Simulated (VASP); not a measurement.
# Native point defects of MoS2, part 2 of 23

Aim: formation energies of the vacancies and antisites of MoS2, in the two limits of its composition. The start is a cell from a database of measured crystal structures.

VASP 6.6.1, plane waves and PAW; the level of theory is named at each step.

So far. Step 2 (The host at zero pressure): The run ended after 12 ionic steps, 0.066 eV below its first step, once forces and stress met EDIFFG = -0.02. Step 2 (The host at zero pressure): An edge changed by 9 % against the database cell. Without a dispersion term, weakly bound directions of a crystal swell by this much or more. The relaxed cell has a = 3.181, c = 13.448 Å (conventional setting).

The database entry behind the starting cell differs from later determinations by our own check (about 0.3 % long), so it need not match the best structure at ambient conditions.

### Step 3. Relax the host again, on a new basis

Level of this step: PBE, no spin polarisation; plane waves and PAW (Mo, S) (VASP).

The volume changed by more than 5 %, so the plane waves of the start no longer fit; a second relaxation removes that error.

Input file INCAR:

```
SYSTEM = MoS2
PREC = Accurate
ENCUT = 350
EDIFF = 1E-06
NELM = 120
ISMEAR = 0
SIGMA = 0.05
LREAL = .FALSE.
ALGO = Normal
GGA = PE
NBANDS = 24
LASPH = .TRUE.
LORBIT = 11
LWAVE = .FALSE.
LCHARG = .FALSE.
KPAR = 8
IBRION = 2
NSW = 30
ISIF = 3
EDIFFG = -0.02
POTIM = 0.4
```

Input file POSCAR:

```
MoS2
1.0
    3.1814430440      0.0000000000      0.0000000000
   -1.5907215220      2.7552104968      0.0000000000
    0.0000000000      0.0000000000     13.4482997847
Mo S
2 4
Direct
    0.6666666667      0.3333333333      0.7500000000
    0.3333333333      0.6666666667      0.2500000000
    0.6666666667      0.3333333333      0.3662936301
    0.3333333333      0.6666666667      0.8662936301
    0.6666666667      0.3333333333      0.1337063699
    0.3333333333      0.6666666667      0.6337063699
```

Input file KPOINTS:

```
Automatic mesh
0
Gamma
7 7 2
0 0 0
```

Potentials, in the order of the species: Mo and S (PBE family, release 64).

Command:

```sh
mpirun -np 8 vasp_std
```

What it wrote:

```text
[banner, memory and clock lines left out]
running    8 mpi-ranks, on    1 nodes
 distrk:  each k-point on    1 cores,    8 groups
 distr:  one band on    1 cores,    1 groups

 POSCAR found type information on POSCAR MoS
 POSCAR found :  2 types and       6 ions
 [... a notice as in an earlier step ...]

 LDA part: xc-table for (Slater+PW92), standard interpolation
 POSCAR, INCAR and KPOINTS ok, starting setup
 FFT: planning ... GRIDC
 FFT: planning ... GRID_SOFT
 FFT: planning ... GRID
 WAVECAR not read
 entering main loop
       N       E                     dE             d eps       ncg     rms          rms(c)
DAV:   1     0.155335591130E+03    0.15534E+03   -0.12858E+04   768   0.952E+02
DAV:   2    -0.349676893126E+02   -0.19030E+03   -0.18337E+03  1056   0.226E+02
DAV:   3    -0.464992202455E+02   -0.11532E+02   -0.11471E+02  1000   0.583E+01
DAV:   4    -0.467484526750E+02   -0.24923E+00   -0.24871E+00  1016   0.905E+00
DAV:   5    -0.467539307645E+02   -0.54781E-02   -0.54743E-02  1016   0.134E+00    0.353E+01
DAV:   6    -0.444253811459E+02    0.23285E+01   -0.18106E+01   976   0.210E+01    0.135E+01
DAV:   7    -0.439981595712E+02    0.42722E+00   -0.89043E+00  1008   0.173E+01    0.979E+00
DAV:   8    -0.435968753438E+02    0.40128E+00   -0.12128E+00  1048   0.631E+00    0.233E+00
DAV:   9    -0.435986446712E+02   -0.17693E-02   -0.14275E-01  1072   0.203E+00    0.638E-01
DAV:  10    -0.435951876783E+02    0.34570E-02   -0.27409E-02  1080   0.938E-01    0.296E-01
DAV:  11    -0.435952723160E+02   -0.84638E-04   -0.32610E-03  1088   0.366E-01    0.766E-02
DAV:  12    -0.435952679341E+02    0.43819E-05   -0.39747E-04  1040   0.123E-01    0.443E-02
DAV:  13    -0.435952994827E+02   -0.31549E-04   -0.85867E-05   984   0.569E-02    0.317E-02
DAV:  14    -0.435953015707E+02   -0.20880E-05   -0.16957E-05  1016   0.255E-02    0.902E-03
DAV:  15    -0.435953017574E+02   -0.18669E-06   -0.38606E-06   984   0.100E-02
   1 F= -.43595302E+02 E0= -.43595302E+02  d E =-.435953E+02
 curvature:   0.00 expect dE= 0.000E+00 dE for cont linesearch  0.000E+00
 trial: gam= 0.00000 g(F)=  0.207E-04 g(S)=  0.141E-03 ort = 0.000E+00 (trialstep = 0.100E+01)
 search vector abs. value=  0.162E-03
 bond charge predicted
       N       E                     dE             d eps       ncg     rms          rms(c)
DAV:   1    -0.435956230523E+02   -0.32148E-03   -0.89983E-03   816   0.491E-01    0.147E-01
DAV:   2    -0.435954443336E+02    0.17872E-03   -0.37377E-04   848   0.114E-01    0.729E-02
DAV:   3    -0.435953899540E+02    0.54380E-04   -0.12268E-04   880   0.477E-02    0.259E-02
DAV:   4    -0.435953825043E+02    0.74496E-05   -0.19470E-05   936   0.243E-02    0.144E-02
DAV:   5    -0.435953817698E+02    0.73456E-06   -0.31138E-06   784   0.117E-02
   2 F= -.43595382E+02 E0= -.43595382E+02  d E =-.800124E-04
[... from here on, the cycles between the ionic steps are left out ...]
   3 F= -.43595376E+02 E0= -.43595376E+02  d E =-.746559E-04
   4 F= -.43595420E+02 E0= -.43595420E+02  d E =-.438933E-04
   5 F= -.43595544E+02 E0= -.43595544E+02  d E =-.167861E-03
   6 F= -.43595750E+02 E0= -.43595750E+02  d E =-.373882E-03
   7 F= -.43596011E+02 E0= -.43596011E+02  d E =-.635050E-03
   8 F= -.43596159E+02 E0= -.43596159E+02  d E =-.147761E-03
   9 F= -.43596501E+02 E0= -.43596501E+02  d E =-.489704E-03
  10 F= -.43596727E+02 E0= -.43596727E+02  d E =-.715563E-03
  11 F= -.43596731E+02 E0= -.43596731E+02  d E =-.719708E-03
  12 F= -.43596871E+02 E0= -.43596871E+02  d E =-.140282E-03
  13 F= -.43597192E+02 E0= -.43597192E+02  d E =-.460965E-03
  14 F= -.43597399E+02 E0= -.43597399E+02  d E =-.667890E-03
  15 F= -.43597633E+02 E0= -.43597633E+02  d E =-.233979E-03
  16 F= -.43597631E+02 E0= -.43597631E+02  d E =-.232195E-03
  17 F= -.43597802E+02 E0= -.43597802E+02  d E =-.170502E-03
 trial-energy change:   -0.000171  1 .order   -0.000180   -0.000217   -0.000142
 step:   1.6213(harm=  1.6213)  dis= 0.00555  next Energy=   -43.597945 (dE=-0.314E-03)
 bond charge predicted
       N       E                     dE             d eps       ncg     rms          rms(c)
DAV:   1    -0.435983072872E+02   -0.50508E-03   -0.84038E-02   792   0.135E+00    0.245E-01
DAV:   2    -0.435980478630E+02    0.25942E-03   -0.39725E-03   816   0.358E-01    0.146E-01
DAV:   3    -0.435979423228E+02    0.10554E-03   -0.11680E-04   944   0.588E-02    0.910E-02
DAV:   4    -0.435978652403E+02    0.77083E-04   -0.25176E-04   840   0.729E-02    0.347E-02
DAV:   5    -0.435978645257E+02    0.71459E-06   -0.13361E-05   872   0.229E-02    0.180E-02
DAV:   6    -0.435978607385E+02    0.37871E-05   -0.83464E-06   824   0.162E-02    0.638E-03
DAV:   7    -0.435978604302E+02    0.30835E-06   -0.62951E-07   408   0.515E-03
  18 F= -.43597860E+02 E0= -.43597860E+02  d E =-.229175E-03
 curvature:  -3.24 expect dE=-0.418E-03 dE for cont linesearch -0.181E-04
 trial: gam= 0.00000 g(F)=  0.129E-05 g(S)=  0.128E-03 ort =-0.930E-04 (trialstep = 0.773E+00)
 search vector abs. value=  0.129E-03
 reached required accuracy - stopping structural energy minimisation
```

Elapsed: 41 s, on 8 MPI ranks of Intel Xeon 6975P-C (Granite Rapids), shared host; peak memory 1.7 GiB; 4.5 min of CPU time.

OUTCAR, selected parts (step 3):

```text
  LATTYP: Found a hexagonal cell.
 ALAT       =     3.1814430440
 C/A-ratio  =     4.2271068816

 Found     16 irreducible k-points:

   dimension x,y,z NGX =    20 NGY =   20 NGZ =   84
   dimension x,y,z NGXF=    40 NGYF=   40 NGZF=  168

   ENCUT  =  350.0 eV  25.72 Ry    5.07 a.u.   4.85  4.85 20.51*2*pi/ulx,y,z

   NELECT =      36.0000    total number of electrons

 E-fermi :   4.4737

 k-point     1 :       0.0000    0.0000    0.0000
  band No.  band energies     occupation
    ...
     14       2.4038      2.00000
     15       2.4038      2.00000
     16       2.7072      2.00000
     17       3.5809      2.00000
     18       4.2100      2.00000
     19       6.6643      0.00000
     20       6.6643      0.00000
     21       6.6711      0.00000
     22       6.6711      0.00000
     23       6.8771      0.00000
    ...

 k-point     2 :       0.1429    0.0000    0.0000
  band No.  band energies     occupation
    ...
     14       1.9797      2.00000
     15       2.6296      2.00000
     16       3.1291      2.00000
     17       3.5037      2.00000
     18       3.8500      2.00000
     19       6.1756      0.00000
     20       6.3981      0.00000
     21       6.4830      0.00000
     22       6.5331      0.00000
     23       6.5706      0.00000
    ...

  Total       -0.0990218     -0.0990218      0.0155080      0.0000000      0.0000000     -0.0000000
  in kB       -1.3131799     -1.3131799      0.2056592      0.0000000      0.0000000     -0.0000000
  external PRESSURE =      -0.8069002 kB  Pullay stress =       0.0000000 kB

  energy-cutoff  :      350.00
  volume of cell :      120.81
      direct lattice vectors                 reciprocal lattice vectors
     3.183663042  0.000000000  0.000000000     0.314103593  0.181347794  0.000000000
    -1.591831521  2.757133072 -0.000000000    -0.000000000  0.362695588  0.000000000
    -0.000000000 -0.000000000 13.763603529    -0.000000000 -0.000000000  0.072655391

 POSITION                                       TOTAL-FORCE (eV/Angst)
 -----------------------------------------------------------------------------------
      1.59183      0.91904     10.32270        -0.000000      0.000000      0.000000
     -0.00000      1.83809      3.44090         0.000000     -0.000000      0.000000
      1.59183      0.91904      5.00401         0.000000      0.000000     -0.002891
     -0.00000      1.83809     11.88581        -0.000000     -0.000000     -0.002891
      1.59183      0.91904      1.87779         0.000000      0.000000      0.002891
     -0.00000      1.83809      8.75959        -0.000000     -0.000000      0.002891
 -----------------------------------------------------------------------------------
    total drift:                               -0.000000      0.000000     -0.000000

  FREE ENERGIE OF THE ION-ELECTRON SYSTEM (eV)
  ---------------------------------------------------
  free  energy   TOTEN  =       -43.5978604302 eV

  energy  without entropy=      -43.5978604302  energy(sigma->0) =      -43.59786043

 total charge
# of ion       s       p       d       tot
------------------------------------------
    1        0.416   0.598   4.403   5.416
    2        0.416   0.598   4.403   5.416
    3        1.364   2.330   0.000   3.694
    4        1.364   2.330   0.000   3.694
    5        1.364   2.330   0.000   3.694
    6        1.364   2.330   0.000   3.694
--------------------------------------------------
tot          6.289  10.516   8.805  25.610

[... 4 parts as in an earlier step ...]

[... 7 further parts left out ...]
```

CONTCAR:

```
MoS2
   1.00000000000000
     3.1836630420439538    0.0000000000000001    0.0000000000000000
    -1.5918315210219769    2.7571330715024218   -0.0000000000000000
    -0.0000000000000000   -0.0000000000000000   13.7636035293096910
  Mo              S
     2     4
Direct
     0.6666666667000030    0.3333333332999970    0.7500000000000000
     0.3333333332999970    0.6666666667000030    0.2500000000000000
     0.6666666667000030    0.3333333332999970    0.3635681983457359
     0.3333333332999970    0.6666666667000030    0.8635681983457357
     0.6666666667000030    0.3333333332999970    0.1364318016542642
     0.3333333332999970    0.6666666667000030    0.6364318016542643
```

Relaxation path:

```
step  energy less that of the first step (eV)  largest force (eV/Å)  pressure (GPa)  volume (Å³)
   1                                   0.0000                0.0116            0.11       117.88
   2                                  -0.0001                0.0343           -0.05       118.06
   3                                  -0.0001                0.0387           -0.09       118.09
   4                                  -0.0001                0.0387           -0.10       118.14
   5                                  -0.0002                0.0398           -0.13       118.26
   6                                  -0.0004                0.0417           -0.20       118.50
   7                                  -0.0007                0.0453           -0.33       118.98
   8                                  -0.0009                0.0374           -0.28       118.99
   9                                  -0.0012                0.0139           -0.12       119.03
  10                                  -0.0014                0.0338            0.18       119.10
  11                                  -0.0014                0.0267            0.14       119.09
  12                                  -0.0016                0.0243            0.15       119.16
  13                                  -0.0019                0.0191            0.19       119.39
  14                                  -0.0021                0.0077            0.28       119.83
  15                                  -0.0023                0.0321            0.00       120.29
  16                                  -0.0023                0.0345           -0.02       120.32
  17                                  -0.0025                0.0236           -0.03       120.49
  18                                  -0.0026                0.0029           -0.08       120.81
```

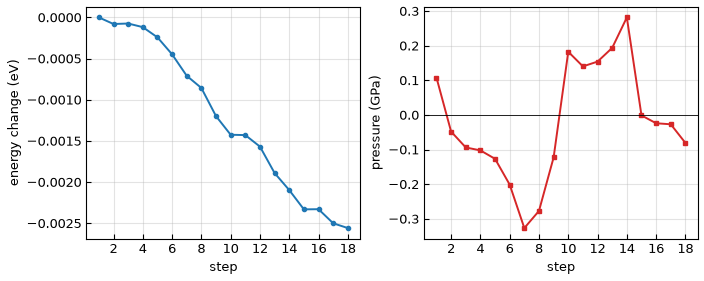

Energy and pressure along the relaxation.

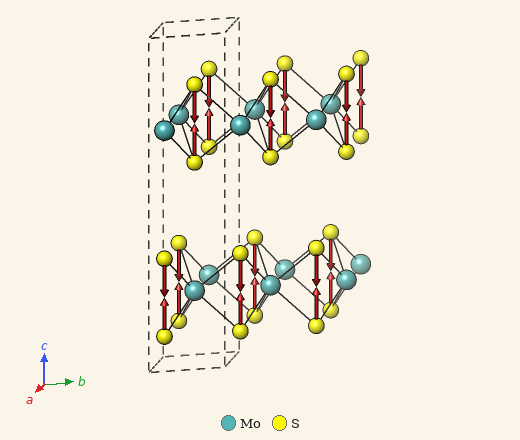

Displacements in the relaxation, exaggerated, measured against the changing cell; the longest in the cell stands for 0.04 Å. 2×3×1 cells are drawn.

```
conventional cell, symmetrised  before   after  change
                         a (Å)   3.181   3.184  +0.1 %
                         b (Å)   3.181   3.184  +0.1 %
                         c (Å)  13.448  13.764  +2.3 %
              volume (Å³/atom)   19.65   20.14  +2.5 %
```

The atoms that moved most (Å, as changes of fractional coordinates times the final cell):

```
atom     dx     dy      dz  length
  S4  0.000  0.000  -0.038   0.038
  S6  0.000  0.000   0.038   0.038
  S5  0.000  0.000   0.038   0.038
  S3  0.000  0.000  -0.038   0.038
```

The relaxed structure:

```cif
data_structure
_symmetry_space_group_name_H-M 'P 1'
_symmetry_Int_Tables_number 1
_cell_length_a 3.1837
_cell_length_b 3.1837
_cell_length_c 13.7636
_cell_angle_alpha 90.000
_cell_angle_beta 90.000
_cell_angle_gamma 120.000
_cell_volume 120.81
loop_
_atom_site_label
_atom_site_type_symbol
_atom_site_fract_x
_atom_site_fract_y
_atom_site_fract_z
_atom_site_occupancy
Mo1 Mo 0.66667 0.33333 0.75000 1
Mo2 Mo 0.33333 0.66667 0.25000 1
S3 S 0.66667 0.33333 0.36357 1
S4 S 0.33333 0.66667 0.86357 1
S5 S 0.66667 0.33333 0.13643 1
S6 S 0.33333 0.66667 0.63643 1
```

This step gave:

* electronic cycles: 115
* free energy (TOTEN): -43.60 eV
* Fermi energy: 4.474 eV
* gap on the k-mesh: 1.470 eV
* least direct gap on the k-mesh: 2.082 eV

The run ended after 18 ionic steps, 0.003 eV below its first step, once forces and stress met EDIFFG = -0.02.

(Part 2 of 23 ends here.)

[Lines on the potential files, build, host, timing and source positions are cut from VASP's logs without a mark.]

[Logs are printed without paths, hosts, clocks, repeated set-up lines and the standing remarks that a program may print on its own settings, such as how far it seeks lower states.]

[Hosts, paths, dates, database ids (printed as entryN), source tags and the programs' standing remarks are cut or masked in the printed files.]

[Runs that stopped without an error message from VASP are left out.]

[In band tables of VASP the shares of atoms and orbitals are scaled to a sum of 1 inside the atoms' spheres.]
